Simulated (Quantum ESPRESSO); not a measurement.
# KMgF3 (Pm-3m): cell and dielectric tensors by ph.x

Aim: the relaxed cell of KMgF3 (Pm-3m) and its electronic and static dielectric tensors, which screen a charged defect from its periodic copies.

Program: Quantum ESPRESSO 7.5. Level of theory: Quantum ESPRESSO plane-wave DFT, PBEsol, GBRV 1.5 PBEsol potentials. Results are calculated unless marked as measured.

## Step 1: Set-up

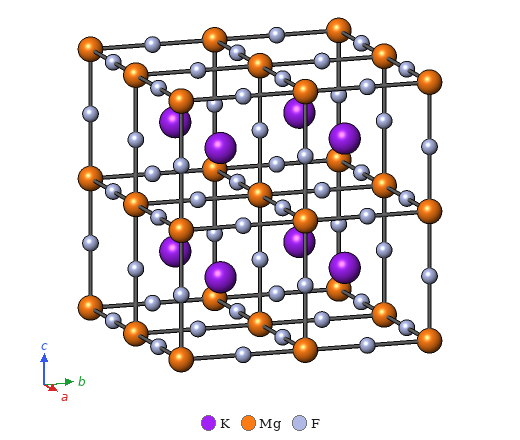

The starting structure, seen slightly off an axis (potassium purple, magnesium orange, fluorine light blue). 2×2×2 cells are drawn. Some periodic images of atoms are drawn too.

## Step 2: Relaxing cell and atoms

Linear response needs a structure at rest, so cell and atoms are relaxed first, and a last SCF run takes the basis of the final cell.

pw.in

```
&CONTROL
  calculation = 'vc-relax'
  prefix = 'pwscf'
  outdir = './tmp'
  pseudo_dir = './pseudo'
  tprnfor = .true.
  tstress = .true.
  disk_io = 'low'
  nstep = 70
  forc_conv_thr = 0.00019
  etot_conv_thr = 0.0001
/
&SYSTEM
  ibrav = 0
  nat = 5
  ntyp = 3
  ecutwfc = 40
  ecutrho = 324
  nbnd = 24
  occupations = 'fixed'
/
&ELECTRONS
  conv_thr = 5d-09
  electron_maxstep = 100
  mixing_beta = 0.5
/
&IONS
  ion_dynamics = 'bfgs'
/
&CELL
  press_conv_thr = 0.3
/
ATOMIC_SPECIES
K     39.0983 k_pbesol_v1.4.uspp.F.UPF
Mg    24.3050 mg_pbesol_v1.4.uspp.F.UPF
F     18.9984 f_pbesol_v1.4.uspp.F.UPF
CELL_PARAMETERS angstrom
   3.9784682000    0.0000000000    0.0000000000
   0.0000000000    3.9784682000    0.0000000000
   0.0000000000    0.0000000000    3.9784682000
ATOMIC_POSITIONS crystal
K      0.5000000000    0.5000000000    0.5000000000
Mg     0.0000000000    0.0000000000    0.0000000000
F      0.0000000000    0.5000000000    0.0000000000
F      0.0000000000    0.0000000000    0.5000000000
F      0.5000000000    0.0000000000    0.0000000000
K_POINTS automatic
7 7 7 0 0 0
```

Run with:

```console
$ OMP_NUM_THREADS=1 mpirun -n 4 pw.x -nk 4 -in pw.in > pw.out
```

Log:

```text
[shortened: banners, details of potentials and solvers, and blank lines are left out]
     Message from routine setup:
     using ibrav=0 with symmetry is DISCOURAGED, use correct ibrav instead
     K-points division:     npool     =       4
     G-vector sticks info
     bravais-lattice index     =            0
     lattice parameter (alat)  =       7.5182  a.u.
     unit-cell volume          =     424.9563 (a.u.)^3
     number of atoms/cell      =            5
     number of atomic types    =            3
     number of electrons       =        40.00
     number of Kohn-Sham states=           24
     kinetic-energy cutoff     =      40.0000  Ry
     charge density cutoff     =     324.0000  Ry
     scf convergence threshold =      5.0E-09
     mixing beta               =       0.5000
     number of iterations used =            8  plain     mixing
     energy convergence thresh.=      1.0E-04
     force convergence thresh. =      1.9E-04
     press convergence thresh. =      3.0E-01
     Exchange-correlation= SLA  PW   PSX  PSC
                           (   1   4  10   8   0   0   0)
     nstep                     =           70
     crystal axes: (cart. coord. in units of alat)
               a(1) = (   1.000000   0.000000   0.000000 )
               a(2) = (   0.000000   1.000000   0.000000 )
               a(3) = (   0.000000   0.000000   1.000000 )
     PseudoPot. # 1 for K  read from file:
     k_pbesol_v1.4.uspp.F.UPF
     Pseudo is Ultrasoft + core correction, Zval =  9.0
[...]
PseudoPot. # 2 for Mg read from file:
     mg_pbesol_v1.4.uspp.F.UPF
     Pseudo is Ultrasoft, Zval = 10.0
[...]
PseudoPot. # 3 for F  read from file:
     f_pbesol_v1.4.uspp.F.UPF
     Pseudo is Ultrasoft, Zval =  7.0
     atomic species   valence    mass     pseudopotential
     K                 9.00    39.09830     K ( 1.00)
     Mg               10.00    24.30500     Mg( 1.00)
     F                 7.00    18.99840     F ( 1.00)
     48 Sym. Ops., with inversion, found
     site n.     atom                  positions (alat units)
         1        K      tau(   1) = (   0.5000000   0.5000000   0.5000000  )
         2        Mg     tau(   2) = (   0.0000000   0.0000000   0.0000000  )
[...]
number of k points=    20
                       cart. coord. in units 2pi/alat
        k(    1) = (   0.0000000   0.0000000   0.0000000), wk =   0.0058309
        k(    2) = (   0.0000000   0.0000000   0.1428571), wk =   0.0349854
[...]
Dense  grid:    41851 G-vectors     FFT dimensions: (  45,  45,  45)
     Smooth grid:    14531 G-vectors     FFT dimensions: (  32,  32,  32)
     starting charge      39.1961, renormalised to      40.0000
     Self-consistent Calculation
     iteration #  1     ecut=    40.00 Ry     beta= 0.50
     total energy              =    -328.24483078 Ry
     estimated scf accuracy    <       0.28289601 Ry
     iteration #  2     ecut=    40.00 Ry     beta= 0.50
[...]
total energy              =    -328.31249281 Ry
     estimated scf accuracy    <       0.00000003 Ry
     iteration #  8     ecut=    40.00 Ry     beta= 0.50
[...]
k = 0.0000 0.0000 0.0000 (  1839 PWs)   bands (ev):
   -67.6381 -34.6176 -34.6176 -34.6176 -22.7444 -17.2980 -16.6250 -16.6250
    -6.3032  -6.3032  -6.3032   0.2778   0.2778   0.2778   2.0854   2.0854
[...]
k = 0.0000 0.0000 0.1429 (  1823 PWs)   bands (ev):
   -67.6381 -34.6191 -34.6176 -34.6176 -22.7386 -17.2741 -16.6506 -16.6233
    -6.2996  -6.2916  -6.2916   0.2917   0.3011   0.3011   2.0351   2.0418
[...]
[... the bands of further k-points are left out ...]
     highest occupied, lowest unoccupied level (ev):     2.6911    9.8981
!    total energy              =    -328.31249290 Ry
     estimated scf accuracy    <          1.4E-09 Ry
[...]
convergence has been achieved in   8 iterations
     Forces acting on atoms (cartesian axes, Ry/au):
     atom    1 type  1   force =     0.00000000    0.00000000    0.00000000
     atom    2 type  2   force =     0.00000000    0.00000000    0.00000000
[...]
Total force =     0.000000     Total SCF correction =     0.000000
          total   stress  (Ry/bohr**3)                   (kbar)     P=       -2.63
  -0.00001791   0.00000000   0.00000000           -2.63        0.00        0.00
   0.00000000  -0.00001791   0.00000000            0.00       -2.63        0.00
[...]
number of scf cycles    =   1
     number of bfgs steps    =   0
     enthalpy           new  =    -328.3124929049 Ry
     new trust radius        =       0.0018459748 bohr
[...]
new unit-cell volume =    424.38575 a.u.^3 (    62.88748 Ang^3 )
[...]
CELL_PARAMETERS (angstrom)
   3.976686890   0.000000000   0.000000000
   0.000000000   3.976686890   0.000000000
[...]
ATOMIC_POSITIONS (crystal)
K                0.5000000000        0.5000000000        0.5000000000
Mg               0.0000000000        0.0000000000        0.0000000000
[...]
Self-consistent Calculation
[...]
k = 0.0000 0.0000 0.0000 (  1839 PWs)   bands (ev):
[...]
k = 0.0000 0.0000 0.1430 (  1823 PWs)   bands (ev):
[...]
[... the bands of further k-points are left out ...]
     highest occupied, lowest unoccupied level (ev):     2.7194    9.9489
!    total energy              =    -328.31250497 Ry
[...]
convergence has been achieved in   5 iterations
     Forces acting on atoms (cartesian axes, Ry/au):
[...]
Total force =     0.000000     Total SCF correction =     0.000000
          total   stress  (Ry/bohr**3)                   (kbar)     P=       -0.14
[...]
bfgs converged in   3 scf cycles and   2 bfgs steps
[...]
End of BFGS Geometry Optimization
     Final enthalpy           =    -328.3125049723 Ry
[...]
new unit-cell volume =    423.68178 a.u.^3 (    62.78316 Ang^3 )
[...]
CELL_PARAMETERS (angstrom)
[...]
ATOMIC_POSITIONS (crystal)
[...]
Self-consistent Calculation
[...]
c_bands:  1 eigenvalues not converged
     c_bands:  1 eigenvalues not converged
     c_bands:  1 eigenvalues not converged
     c_bands:  1 eigenvalues not converged
     c_bands:  1 eigenvalues not converged
[...]
End of self-consistent calculation
          k = 0.0000 0.0000 0.0000 (  1839 PWs)   bands (ev):
   -67.5954 -34.5754 -34.5754 -34.5754 -22.7102 -17.2775 -16.6006 -16.6006
    -6.2696  -6.2696  -6.2696   0.3001   0.3001   0.3001   2.1108   2.1108
[...]
k = 0.0000 0.0000 0.1430 (  1811 PWs)   bands (ev):
   -67.5954 -34.5769 -34.5754 -34.5754 -22.7042 -17.2536 -16.6263 -16.5988
    -6.2656  -6.2575  -6.2575   0.3138   0.3233   0.3233   2.0602   2.0671
[...]
[... the bands of further k-points are left out ...]
     highest occupied, lowest unoccupied level (ev):     2.7195    9.9489
!    total energy              =    -328.31238506 Ry
[...]
The total energy is the sum of the following terms:
     one-electron contribution =    -181.04567491 Ry
     hartree contribution      =     106.95209509 Ry
     xc contribution           =     -53.60770803 Ry
     ewald contribution        =    -200.61109722 Ry
     convergence has been achieved in  12 iterations
     Forces acting on atoms (cartesian axes, Ry/au):
     atom    1 type  1   force =     0.00000000    0.00000000    0.00000000
     atom    2 type  2   force =     0.00000000    0.00000000    0.00000000
[...]
Total force =     0.000000     Total SCF correction =     0.000000
          total   stress  (Ry/bohr**3)                   (kbar)     P=       -0.48
  -0.00000325   0.00000000   0.00000000           -0.48        0.00        0.00
   0.00000000  -0.00000325   0.00000000            0.00       -0.48        0.00
[...]
JOB DONE.
```

Wall time 19 s (4 MPI ranks of Arm Neoverse V1, shared host); peak memory 0.44 GiB; 76 s of CPU time.

The volume goes from 62.97 to 62.78 Å³, a change of -0.3 %.

## Step 3: Response to a field and to displacements

After an SCF run on the relaxed cell, ph.x solves the response to a uniform field (electronic tensor, Born charges) and to each displacement at the zone centre; dynmat.x imposes the sum rule and adds the polar modes' share, which gives the static tensor.

pw.in

```
&CONTROL
  calculation = 'scf'
  prefix = 'pwscf'
  outdir = './tmp'
  pseudo_dir = './pseudo'
  tprnfor = .true.
  disk_io = 'low'
/
&SYSTEM
  ibrav = 0
  nat = 5
  ntyp = 3
  ecutwfc = 40
  ecutrho = 324
  nbnd = 24
  occupations = 'fixed'
/
&ELECTRONS
  conv_thr = 5d-09
  electron_maxstep = 100
  mixing_beta = 0.5
/
ATOMIC_SPECIES
K     39.0983 k_pbesol_v1.4.uspp.F.UPF
Mg    24.3050 mg_pbesol_v1.4.uspp.F.UPF
F     18.9984 f_pbesol_v1.4.uspp.F.UPF
CELL_PARAMETERS angstrom
   3.9744868392    0.0000000000    0.0000000000
   0.0000000000    3.9744868392    0.0000000000
   0.0000000000    0.0000000000    3.9744868392
ATOMIC_POSITIONS crystal
K      0.5000000000    0.5000000000    0.5000000000
Mg     0.0000000000    0.0000000000    0.0000000000
F      0.0000000000    0.5000000000    0.0000000000
F      0.0000000000    0.0000000000    0.5000000000
F      0.5000000000    0.0000000000    0.0000000000
K_POINTS automatic
6 6 6 0 0 0
```

ph.in

```
dielectric tensors
&INPUTPH
  prefix = 'pwscf'
  outdir = './tmp'
  tr2_ph = 1d-15
  epsil = .true.
  trans = .true.
  fildyn = 'dyn'
  alpha_mix(1) = 0.5
/
0.0 0.0 0.0
```

dynmat.in

```
&INPUT
  fildyn = 'dyn'
  asr = 'crystal'
  lperm = .true.
/
```

Run with:

```console
$ OMP_NUM_THREADS=1 mpirun -n 4 pw.x -nk 4 -in pw.in > pw.out
$ OMP_NUM_THREADS=1 mpirun -n 4 ph.x -nk 4 -in ph.in > ph.out
$ OMP_NUM_THREADS=1 dynmat.x -in dynmat.in > dynmat.out
```

Log:

```text
[shortened: banners, details of potentials and solvers, and blank lines are left out]
[banner, memory and clock lines left out]
     ./tmp/pwscf.save/
     IMPORTANT: XC functional enforced from input :
     Exchange-correlation= PBESOL
                           (   1   4  10   8   0   0   0)
     Any further DFT definition will be discarded
     Please, verify this is what you really want
     G-vector sticks info
     Number and degeneracy of irreps per q-point
       N         xq(1)         xq(2)         xq(3)   N irreps
       1   0.000000000   0.000000000   0.000000000       5
        3   3   3   3   3
     Calculation of q =    0.0000000   0.0000000   0.0000000
     dielectric tensors
     bravais-lattice index     =            0
     lattice parameter (alat)  =       7.5107  a.u.
     unit-cell volume          =     423.6818 (a.u.)^3
     number of atoms/cell      =            5
     number of atomic types    =            3
     kinetic-energy cut-off    =      40.0000  Ry
     charge density cut-off    =     324.0000  Ry
     convergence threshold     =      1.0E-15
     beta                      =       0.5000
     number of iterations used =            4
     Exchange-correlation= PBESOL
                           (   1   4  10   8   0   0   0)
     crystal axes: (cart. coord. in units of alat)
               a(1) = (  1.0000  0.0000  0.0000 )
               a(2) = (  0.0000  1.0000  0.0000 )
               a(3) = (  0.0000  0.0000  1.0000 )
     Atoms inside the unit cell:
     site n.  atom      mass           positions (alat units)
        1  K      39.0983   tau(    1) = (    0.50000    0.50000    0.50000  )
        2  Mg     24.3050   tau(    2) = (    0.00000    0.00000    0.00000  )
        3  F      18.9984   tau(    3) = (    0.00000    0.50000    0.00000  )
        4  F      18.9984   tau(    4) = (    0.00000    0.00000    0.50000  )
        5  F      18.9984   tau(    5) = (    0.50000    0.00000    0.00000  )
     Computing dynamical matrix for
                    q = (   0.0000000   0.0000000   0.0000000 )
     49 Sym.Ops. (with q -> -q+G )
     G cutoff =  462.9618  (  41851 G-vectors)     FFT grid: ( 45, 45, 45)
     G cutoff =  228.6231  (  14411 G-vectors)  smooth grid: ( 32, 32, 32)
     number of k points=    20
                       cart. coord. in units 2pi/alat
        k(    1) = (   0.0000000   0.0000000   0.0000000), wk =   0.0092593
[... left out ...]
     PseudoPot. # 1 for K  read from file:
     k_pbesol_v1.4.uspp.F.UPF
     Pseudo is Ultrasoft + core correction, Zval =  9.0
[...]
PseudoPot. # 2 for Mg read from file:
     mg_pbesol_v1.4.uspp.F.UPF
     Pseudo is Ultrasoft, Zval = 10.0
[...]
PseudoPot. # 3 for F  read from file:
     f_pbesol_v1.4.uspp.F.UPF
     Pseudo is Ultrasoft, Zval =  7.0
     Mode symmetry, O_h (m-3m)  point group:
     Electric field:
     Dielectric constant
     Born effective charges as d Force / d E
     Atomic displacements:
     There are    5 irreducible representations
     Representation     1      3 modes -  To be done
     Representation     2      3 modes -  To be done
     Representation     3      3 modes -  To be done
[... left out ...]
           atom    3  F     Mean Z*:       -1.05891
      Ex  (       -0.95661        0.00000        0.00000 )
      Ey  (        0.00000       -1.26351        0.00000 )
      Ez  (        0.00000        0.00000       -0.95661 )
           atom    4  F     Mean Z*:       -1.05891
      Ex  (       -0.95661        0.00000        0.00000 )
      Ey  (        0.00000       -0.95661        0.00000 )
      Ez  (        0.00000        0.00000       -1.26351 )
           atom    5  F     Mean Z*:       -1.05891
      Ex  (       -1.26351        0.00000        0.00000 )
      Ey  (        0.00000       -0.95661        0.00000 )
      Ez  (        0.00000        0.00000       -0.95661 )
          Effective charges Sum: Mean:       -0.00079
             -0.00079        0.00000        0.00000
[... left out ...]
          Effective charges (d Force / dE) in cartesian axis with asr applied:
           atom    1  K     Mean Z*:        1.17783
      E*x (        1.17783        0.00000        0.00000 )
      E*y (        0.00000        1.17783        0.00000 )
      E*z (        0.00000        0.00000        1.17783 )
           atom    2  Mg    Mean Z*:        1.99843
      E*x (        1.99843        0.00000        0.00000 )
      E*y (        0.00000        1.99843        0.00000 )
      E*z (        0.00000        0.00000        1.99843 )
           atom    3  F     Mean Z*:       -1.05875
      E*x (       -0.95646        0.00000        0.00000 )
      E*y (        0.00000       -1.26335        0.00000 )
      E*z (        0.00000        0.00000       -0.95646 )
           atom    4  F     Mean Z*:       -1.05875
      E*x (       -0.95646        0.00000        0.00000 )
      E*y (        0.00000       -0.95646        0.00000 )
      E*z (        0.00000        0.00000       -1.26335 )
           atom    5  F     Mean Z*:       -1.05875
      E*x (       -1.26335        0.00000        0.00000 )
      E*y (        0.00000       -0.95646        0.00000 )
      E*z (        0.00000        0.00000       -0.95646 )
     Representation #   1 modes #   1   2   3
     Self-consistent Calculation
[... left out ...]
     Self-consistent Calculation
[... left out ...]
          Dielectric constant in cartesian axis
          (       2.117657096       0.000000000       0.000000000 )
          (       0.000000000       2.117657096       0.000000000 )
          (       0.000000000       0.000000000       2.117657096 )
[... left out ...]
     freq (    1) =      -0.466130 [THz] =     -15.548425 [cm-1]
     freq (    2) =      -0.466130 [THz] =     -15.548425 [cm-1]
     freq (    3) =      -0.466130 [THz] =     -15.548425 [cm-1]
     freq (    4) =       4.447401 [THz] =     148.349327 [cm-1]
     freq (    5) =       4.447401 [THz] =     148.349327 [cm-1]
     freq (    6) =       4.447401 [THz] =     148.349327 [cm-1]
     freq (    7) =       5.526635 [THz] =     184.348691 [cm-1]
     freq (    8) =       5.526635 [THz] =     184.348691 [cm-1]
     freq (    9) =       5.526635 [THz] =     184.348691 [cm-1]
     freq (   10) =       8.453720 [THz] =     281.985759 [cm-1]
     freq (   11) =       8.453720 [THz] =     281.985759 [cm-1]
     freq (   12) =       8.453720 [THz] =     281.985759 [cm-1]
     freq (   13) =      14.304742 [THz] =     477.154835 [cm-1]
     freq (   14) =      14.304742 [THz] =     477.154835 [cm-1]
     freq (   15) =      14.304742 [THz] =     477.154835 [cm-1]
[... left out ...]
     freq (   1-   3) =        -15.5  [cm-1]   --> T_1u G_15  G_4- I
     freq (   4-   6) =        148.3  [cm-1]   --> T_1u G_15  G_4- I
     freq (   7-   9) =        184.3  [cm-1]   --> T_2u G_25  G_5-
     freq (  10-  12) =        282.0  [cm-1]   --> T_1u G_15  G_4- I
     freq (  13-  15) =        477.2  [cm-1]   --> T_1u G_15  G_4- I
```

Wall time 3.6 min (4 MPI ranks); peak memory 0.49 GiB; 14 min of CPU time.

dynmat.x ends with

```
# mode   [cm-1]    [THz]      IR
    1     -0.00   -0.0000    0.0000
    2     -0.00   -0.0000    0.0000
    3     -0.00   -0.0000    0.0000
    4    148.27    4.4451    1.7751
    5    148.27    4.4451    1.7751
    6    148.27    4.4451    1.7751
    7    184.35    5.5266    0.0000
    8    184.35    5.5266    0.0000
    9    184.35    5.5266    0.0000
   10    281.84    8.4495    3.0546
   11    281.84    8.4495    3.0546
   12    281.84    8.4495    3.0546
   13    477.09   14.3028    3.9399
   14    477.09   14.3028    3.9399
   15    477.09   14.3028    3.9399

Electronic dielectric permittivity tensor (relative, adimensional)
         2.117657    0.000000    0.000000
         0.000000    2.117657    0.000000
         0.000000    0.000000    2.117657

 ... with zone-center polar mode contributions
         6.754901    0.000000   -0.000000
         0.000000    6.754901    0.000000
        -0.000000    0.000000    6.754901
```

Electronic dielectric tensor:

```
2.12 0.00 0.00
0.00 2.12 0.00
0.00 0.00 2.12
```

Static dielectric tensor:

```
6.75 0.00 0.00
0.00 6.75 0.00
0.00 0.00 6.75
```

Optical modes at the zone centre without the long-range field (cm⁻¹): 148, 148, 148, 184, 184, 184, 282, 282, 282, 477, 477, 477.

## Step 4: Results

| Quantity | Value |
| --- | --- |
| electronic dielectric constant, mean | 2.12 |
| static dielectric constant, mean | 6.75 |
| lowest optical mode | 148 cm⁻¹ |
| highest optical mode without the long-range field | 477 cm⁻¹ |

The electrons alone screen by 2.12 on average and the ions raise this to 6.75, so the ions give 69 % of the static constant. All optical modes are real, so the cell is stable against zone-centre distortions; other wavevectors weren't tested. Before the sum rule the lowest modes stood at -16 cm⁻¹, a measure of the numerical error of soft modes. A semilocal functional tends to give too large an electronic constant, the mesh wasn't converged for it, and all is harmonic and at 0 K.

[Logs are printed without paths, hosts, clocks, repeated set-up lines and the standing remarks that a program may print on its own settings, such as how far it seeks lower states.]

[Hosts, paths, dates, database ids (printed as entryN), source tags and the programs' standing remarks are cut or masked in the printed files.]
